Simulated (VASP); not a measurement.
# Si: a series in a change of volume, part 2 of 2

Strain engineering needs slopes: what does a change of volume do to the lattice and the band edges of Si?

VASP 6.6.1, plane waves and PAW; the level of theory is named at each step.

So far. Step 5 (Band edges, r2SCAN): The run ends at a pressure of -2.66 GPa.

## 6. Band edges, HSE06

Short lines in KPOINTS_OPT sample the zone centre along and across the axis, for masses, and the other valleys.

Level: HSE06; plane waves and PAW (Si).

Contents of INCAR:

```
SYSTEM = Si
PREC = Accurate
ENCUT = 450
EDIFF = 1E-06
NELM = 100
ISMEAR = 0
SIGMA = 0.02
LREAL = .FALSE.
ALGO = Normal
LHFCALC = .TRUE.
AEXX = 0.25
GGA = PE
HFSCREEN = 0.2
LASPH = .TRUE.
NBANDS = 9
PRECFOCK = Fast
LWAVE = .FALSE.
LCHARG = .FALSE.
KPAR = 4
```

Contents of POSCAR:

```
Si
1.0
    0.0000000000      2.7413287755      2.7413287755
    2.7413287755      0.0000000000      2.7413287755
    2.7413287755      2.7413287755      0.0000000000
Si
2
Direct
    0.0000000000      0.0000000000      0.0000000000
    0.2500000000      0.2500000000      0.2500000000
```

Contents of KPOINTS:

```
Automatic mesh
0
Gamma
5 5 5
0 0 0
```

Contents of KPOINTS_OPT:

```
Line mode
6
Line-mode
Reciprocal
  0.00000000   0.00000000   0.00000000
  0.02181480   0.02181480   0.00000000

  0.00000000   0.00000000   0.00000000
 -0.00000000  -0.02181480  -0.02181480

  0.31000000   0.31000000   0.00000000
  0.50000000   0.50000000   0.00000000

  0.00000000   0.31000000   0.31000000
  0.00000000   0.50000000   0.50000000

  0.45000000   0.45000000   0.45000000
  0.50000000   0.50000000   0.50000000

  0.45000000   0.00000000   0.00000000
  0.50000000   0.00000000   0.00000000

  0.42500000   0.42500000   0.00000000
  0.42500000   0.44681480   0.02181480

  0.50000000   0.50000000   0.50000000
  0.48457461   0.51542539   0.50000000
```

Potentials, in the order of the species: Si (LDA family, release 64).

Run with:

```
> mpirun -np 4 vasp_std
```

Output:

```text
[banner, memory and clock lines left out]
running    4 mpi-ranks, on    1 nodes
[...]
[... a notice as in an earlier step ...]

 LDA part: xc-table for (Slater+PW92), standard interpolation
 found WAVECAR, reading the header
 POSCAR, INCAR and KPOINTS ok, starting setup
[...]
reading WAVECAR
 the WAVECAR file was read successfully
 initial charge from wavefunction
 entering main loop
       N       E                     dE             d eps       ncg     rms          rms(c)
DAV:   1    -0.126008793892E+02   -0.12601E+02   -0.92004E-01   184   0.649E+00    0.528E+00
DAV:   2    -0.126060919603E+02   -0.52126E-02   -0.18000E-02   226   0.100E+00    0.350E+00
DAV:   3    -0.126046506577E+02    0.14413E-02   -0.64929E-04   204   0.178E-01    0.202E+00
DAV:   4    -0.126040967638E+02    0.55389E-03   -0.14256E-04   204   0.819E-02    0.115E+00
[...]
DAV:   8    -0.126038172549E+02    0.58973E-05   -0.30712E-06   196   0.117E-02    0.115E-01
DAV:   9    -0.126038157338E+02    0.15211E-05   -0.11137E-06   124   0.721E-03    0.646E-02
DAV:  10    -0.126038154928E+02    0.24109E-06   -0.50495E-07   115   0.503E-03
   1 F= -.12603815E+02 E0= -.12603815E+02  d E =-.271852E-14
 Start KPOINTS_OPT (optional k-point list driver)
k-point batch [1-10\48]
       N       E                     dE             ncg
DAV:   1     0.407775888478E+03    0.37373E+03      180
DAV:   2     0.189681741066E+03   -0.21809E+03      302
DAV:   3     0.160076640685E+03   -0.29605E+02      209
DAV:   4     0.159716377331E+03   -0.36026E+00      187
DAV:   5     0.159711661616E+03   -0.47157E-02      198
DAV:   6     0.159711616363E+03   -0.45253E-04      259
DAV:   7     0.159711615710E+03   -0.65279E-06      216
[...]
k-point batch [41-48\48]
       N       E                     dE             ncg
DAV:   1     0.670915818071E+03   -0.17607E+04      144
DAV:   2     0.531066150744E+03   -0.13985E+03      178
DAV:   3     0.522130394027E+03   -0.89358E+01      201
DAV:   4     0.522064803953E+03   -0.65590E-01      224
DAV:   5     0.522064527775E+03   -0.27618E-03      216
DAV:   6     0.522064527068E+03   -0.70750E-06      216
```

Elapsed: 51 s, on 4 MPI ranks of Intel Xeon 6975P-C (Granite Rapids), shared host; peak memory 0.97 GiB; 2.3 min of CPU time.

Parts of OUTCAR (step 6):

```text
 POSITION                                       TOTAL-FORCE (eV/Angst)
 -----------------------------------------------------------------------------------
      0.00000      0.00000      0.00000         0.000000     -0.000000      0.000000
      1.37066      1.37066      1.37066        -0.000000      0.000000     -0.000000
 -----------------------------------------------------------------------------------
    total drift:                               -0.000000     -0.000000     -0.000000

  FREE ENERGIE OF THE ION-ELECTRON SYSTEM (eV)
  ---------------------------------------------------
  free  energy   TOTEN  =       -12.6038154928 eV

  energy  without entropy=      -12.6038154928  energy(sigma->0) =      -12.60381549

[... 1 part as in an earlier step ...]

[... 2 further parts left out ...]
[key lines of the parts left out:]
E-fermi :   5.3706
```

This run gave:

| Item | Value |
| --- | --- |
| energy(sigma→0) of the program | -12.6038 eV |

## 7. The whole series

LASPH is off in runs at LDA and on in runs at HSE06, TB-mBJ and r2SCAN.

Hybrid runs start from orbitals of a short LDA run, not shown.

Runs beyond LDA use the data sets made with LDA; this shifts their levels slightly, and their total energies have another zero (at TB-mBJ, which has no energy functional, they mean nothing).

The other members went through these steps as far as the tables show, with the same cutoff and, step by step, the same mesh; 42 runs are not shown. The session took 1.2 core hours (wall time by ranks) on a shared machine.

```csv
volume over the relaxed volume,volume (Å³/atom),pressure (GPa),energy above the unstrained row (meV/atom),"gap on the mesh, LDA (eV)"
0.940,18.531,6.821,23.988,0.344
0.955,18.826,4.912,13.155,0.373
0.970,19.122,3.146,5.711,0.401
0.985,19.418,1.513,1.407,0.428
1,19.714,0.003,0.000,0.453
1.015,20.009,-1.393,1.271,0.478
1.030,20.305,-2.682,5.023,0.501
1.045,20.601,-3.872,11.063,0.524
1.060,20.896,-4.971,19.211,0.546
```

A cubic of the pressure in ln(V/V₀) through all rows has the slope −B at V₀: B = 97 GPa, and its curvature gives B′ = 4.3.

Band edges at TB-mBJ with spin-orbit coupling, counted from the valence-band top at Γ, spin-orbit pairs averaged:

```csv
volume over the relaxed volume,gap (eV),conduction band at Γ (eV),Δ or X valley along z (eV),L valley along [111] (eV),second valence level below the top (eV),third valence level below the top (eV)
0.940,1.098,3.206,1.098,2.469,0.000,0.049
0.955,1.131,3.200,1.131,2.414,0.000,0.048
0.970,1.163,3.192,1.162,2.361,0.000,0.048
0.985,1.192,3.185,1.192,2.308,0.000,0.048
1,1.221,3.177,1.220,2.255,0.000,0.047
1.015,1.249,3.169,1.247,2.203,0.000,0.047
1.030,1.275,3.161,1.273,2.152,0.000,0.046
1.045,1.300,3.152,1.298,2.102,0.000,0.046
1.060,1.323,3.144,1.321,2.052,0.000,0.045
```

Conduction masses, in electron masses (the axis is [001]):

```csv
volume over the relaxed volume,"Δz mass, longitudinal","Δz mass, transverse, at 0.85 of Γ–X","L [111] mass, longitudinal","L [111] mass, transverse along [1-10]"
0.940,0.951,0.205,2.014,0.157
0.955,0.952,0.207,1.986,0.156
0.970,0.949,0.208,1.956,0.155
0.985,0.948,0.210,1.929,0.153
1,0.948,0.211,1.883,0.152
1.015,0.949,0.214,1.865,0.150
1.030,0.949,0.215,1.823,0.149
1.045,0.951,0.217,1.823,0.147
1.060,0.950,0.218,1.770,0.146
```

Band edges at r2SCAN, counted from the valence-band top at Γ:

```csv
volume over the relaxed volume,gap (eV),conduction band at Γ (eV),Δ or X valley along z (eV),L valley along [111] (eV),second valence level below the top (eV),third valence level below the top (eV)
0.940,0.630,2.794,0.630,2.175,0.000,0.000
0.955,0.661,2.788,0.661,2.115,0.000,0.000
0.970,0.691,2.782,0.691,2.055,0.000,0.000
0.985,0.720,2.775,0.720,1.996,0.000,0.000
1,0.748,2.769,0.747,1.938,0.000,0.000
1.015,0.774,2.762,0.773,1.881,0.000,0.000
1.030,0.799,2.755,0.798,1.824,0.000,0.000
1.045,0.823,2.747,0.822,1.769,0.000,0.000
1.060,0.846,2.740,0.845,1.714,0.000,0.000
```

Conduction masses, in electron masses (the axis is [001]):

```csv
volume over the relaxed volume,"Δz mass, longitudinal","Δz mass, transverse, at 0.85 of Γ–X","L [111] mass, longitudinal","L [111] mass, transverse along [1-10]"
0.940,0.934,0.185,2.007,0.140
0.955,0.933,0.187,1.954,0.138
0.970,0.929,0.188,1.949,0.137
0.985,0.931,0.190,1.899,0.135
1,0.926,0.191,1.868,0.133
1.015,0.924,0.191,1.835,0.132
1.030,0.925,0.192,1.834,0.131
1.045,0.925,0.195,1.808,0.129
1.060,0.925,0.195,1.756,0.127
```

Band edges at HSE06, counted from the valence-band top at Γ, with one row partly withheld:

```csv
volume over the relaxed volume,gap (eV),conduction band at Γ (eV),Δ or X valley along z (eV),L valley along [111] (eV),second valence level below the top (eV),third valence level below the top (eV)
0.940,1.024,3.393,1.024,2.573,0.000,0.000
0.955,1.057,3.386,1.057,2.511,0.000,0.000
0.970,1.088,3.379,1.088,2.450,0.000,0.000
0.985,1.118,3.371,1.118,2.390,0.000,0.000
1,1.146,3.364,1.146,2.330,0.000,0.000
1.015,1.173,3.356,1.173,2.272,0.000,0.000
1.030,?,3.348,?,2.214,0.000,0.000
1.045,1.224,3.339,1.223,2.157,0.000,0.000
1.060,1.247,3.330,1.246,2.101,0.000,0.000
```

Conduction masses, in electron masses (the axis is [001]):

```csv
volume over the relaxed volume,"Δz mass, longitudinal","Δz mass, transverse, at 0.85 of Γ–X","L [111] mass, longitudinal","L [111] mass, transverse along [1-10]"
0.940,0.895,0.183,1.875,0.138
0.955,0.892,0.184,1.866,0.137
0.970,0.892,0.186,1.806,0.136
0.985,0.891,0.186,1.839,0.135
1,0.888,0.186,1.751,0.133
1.015,0.885,0.190,1.741,0.131
1.030,0.884,0.189,1.695,0.130
1.045,0.885,0.191,1.706,0.129
1.060,0.884,0.192,1.641,0.127
```

## 8. Fit and prediction

The quantity to fit is the Δ or X valley above the valence top at HSE06: 1.024, 1.057, 1.088, 1.118, 1.146, 1.173, 1.223, 1.246 eV in the rows shown.

Fitting a parabola to the 8 known rows (u: logarithm of the volume ratio) gives E = − 2.036 u² + 1.839 u + 1.146 in eV; the residuals are 4.6e-5 eV r.m.s.

At u = 0.02956 this predicts 1.1985 eV.

## 9. The withheld row

The calculation gives 1.1984 eV, so the prediction is 0.0001 eV too high.

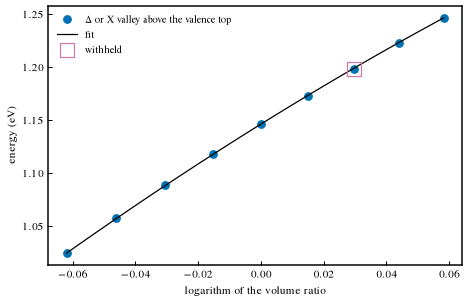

The rows, the fit and the withheld row.

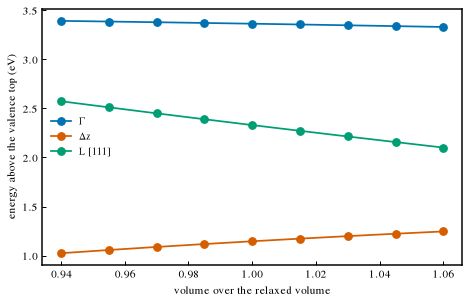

Conduction valleys at HSE06.

## 10. Summary of results

```
bulk modulus                                                : 97 GPa
gap of the unstrained cell, TB-mBJ with spin-orbit coupling : 1.22 eV
gap of the unstrained cell, r2SCAN                          : 0.75 eV
gap of the unstrained cell, HSE06                           : 1.15 eV
dE/d ln V of the Δ or X valley above the valence top, HSE06 : 1.84 eV
error of the predicted row                                  : 0.1 meV
```

What this shows: At TB-mBJ with spin-orbit coupling the lowest conduction valley is Δ or X throughout, and the gap runs between 1.10 and 1.32 eV. At r2SCAN the lowest conduction valley is Δ or X throughout, and the gap runs between 0.63 and 0.85 eV. At HSE06 the lowest conduction valley is Δ or X throughout, and the gap runs between 1.02 and 1.25 eV. Hole masses are left out throughout, since the top bands are degenerate or cross in many series; of conduction masses, those of the Γ, L and (for Si and Ge under (001) strain) Δ valleys are kept where they change by under an eighth between rows. A measured gap of unstrained Si is 1.1 eV (arxiv:1111.5263, band gap, quoted experimental value, temperature not given); the static gaps here belong to the lattice relaxed at LDA. TB-mBJ is a potential fitted for gaps; it has no energy functional, so its total energies and forces mean nothing, and its bands tend to come out too narrow. r2SCAN opens gaps somewhat over GGA but leaves them below measured values as a rule. HSE06 ran on a coarser mesh than the semilocal levels. Spin-orbit coupling is left out at r2SCAN and HSE06, so the valence splittings there lack it. Δ or X levels are the lowest on their line, refined by a parabola unless they lie at X; the gap is read from all points sampled and can differ from the lowest valley by some meV, or by tens of meV where strain moves the valence top off Γ. Temperature, zero-point motion and excitons are left out.

[Lines on the potential files, build, host, timing and source positions are cut from VASP's logs without a mark.]

[Logs are printed without paths, hosts, clocks, repeated set-up lines and the standing remarks that a program may print on its own settings, such as how far it seeks lower states.]

[Hosts, paths, dates, database ids (printed as entryN), source tags and the programs' standing remarks are cut or masked in the printed files.]

[In band tables of VASP the shares of atoms and orbitals are scaled to a sum of 1 inside the atoms' spheres.]
